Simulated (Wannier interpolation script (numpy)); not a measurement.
# Spin Hall conductivity of ZrRh by two programs

ZrRh, cubic, space group Pm3̄m (No. 221); a = 3.255 Å. The same cell went through two programs with PBE and spin–orbit coupling: the unnamed code with PAW potentials and a cutoff of 420 eV, Quantum ESPRESSO with norm-conserving potentials and 1020 eV. Both sets of Wannier functions (4 × 4 × 4 k-points) were summed by one script, so the plot compares the states and their Wannier functions, not the sum. Here σ^z_xy means spin along z carried along x by a field along y, in units of (ħ/e) S/cm; papers that use ħ/2e print twice the number.

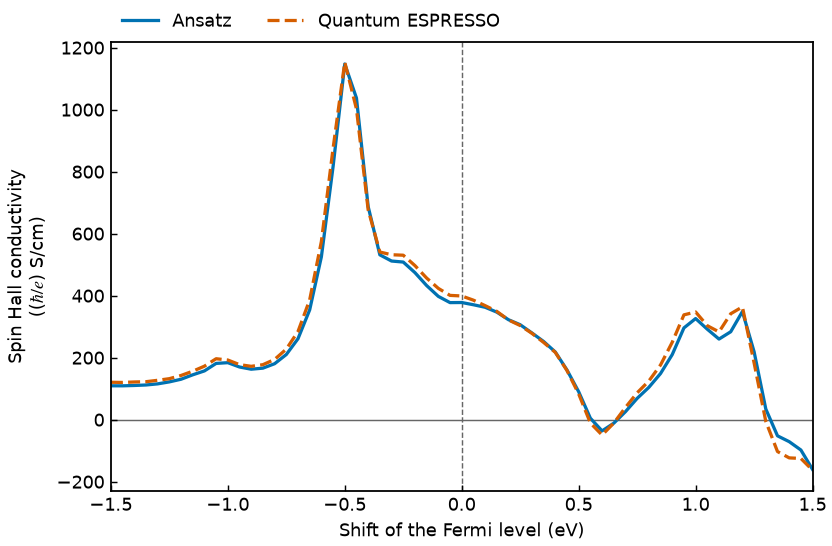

At the Fermi level the spin Hall conductivity σ^z_xy is 378 with the unnamed code and 399 (ħ/e) S/cm with Quantum ESPRESSO. Over the range shown the curves lie at most 59 (ħ/e) S/cm apart, at −0.55 eV, or 5 % of the largest value. The sum holds the intrinsic contribution only, without scattering. Whether ZrRh has this structure at room temperature isn't tested here.

Values given without a source come from calculations.

Wall times in the study that this comes from, which may hold more runs than are used here (PBE, spin-orbit, ZrRh, 2 atoms), on shared hosts:

| program | run | k-mesh | cutoff | hardware | wall time |
| --- | --- | --- | --- | --- | --- |
| Wannier interpolation script | sums over meshes up to 76×76×76 | 4×4×4 | 420 eV | 2 threads of Arm Neoverse V2 | 50 s |
| Quantum ESPRESSO's pw.x | SCF | 7×7×7 | 1020.4 eV | 2 MPI ranks of Arm Neoverse V2 | 37 s |
| Quantum ESPRESSO's pw.x | states at fixed density | 4×4×4 | 1020.4 eV | 2 MPI ranks of Arm Neoverse V2 | 2.7 min |
| Wannier interpolation script | sums over meshes up to 76×76×76 | 4×4×4 | 1020.4 eV | 2 threads of Arm Neoverse V2 | 45 s |

Each time is that of one step. Some steps read the files of earlier runs, which need not all be listed here.
